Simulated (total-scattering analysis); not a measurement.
# The fcc solid solution Cu₀.₈₄Ni₀.₁₆ on heating

500 atoms of the fcc solid solution Cu₀.₈₄Ni₀.₁₆ were heated step by step at zero pressure. The method: classical molecular dynamics, EAM universal-3 functions (Foiles, Baskes and Daw, Phys. Rev. B 33, 7983 (1986)). Each point is an average over 5.2 ps; the energy holds the mean potential energy and 3/2 kT of motion. The run at 1590 K is left out, neither a sound crystal nor a full liquid.

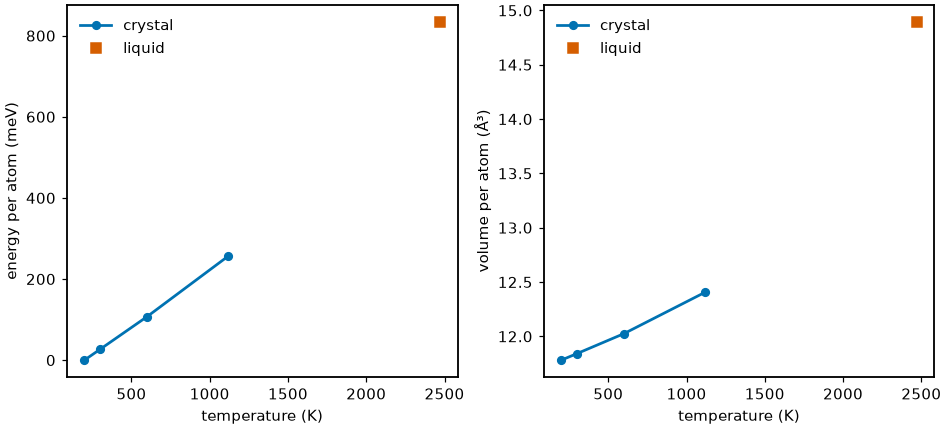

In the crystal the energy rises in a nearly straight line. Up to 600 K its slope is 3.11 k per atom (k is Boltzmann's constant). Classical mechanics gives 3 k for atoms on harmonic springs, half in motion and half in the springs: the rule of Dulong and Petit. Quantum effects, which this run leaves out, would lower it at low temperature. The volume per atom grows with it. A straight line up to 600 K means a linear expansion coefficient of 17 × 10⁻⁶ per K (a third of the relative slope of the volume). That is this potential's value, not a measured one. The crystal still holds at 1120 K, and the run at 2470 K is liquid. The melting point can't be read off from that: a small perfect crystal without a surface overheats, so it may even lie below 1120 K.

Values given without a source come from calculations.

The run (LAMMPS, dynamics of 29462 steps in all, Cu209Ni41, 500 atoms) took 14 s on 1 thread of AMD EPYC 9R45 (Zen 5), shared host.
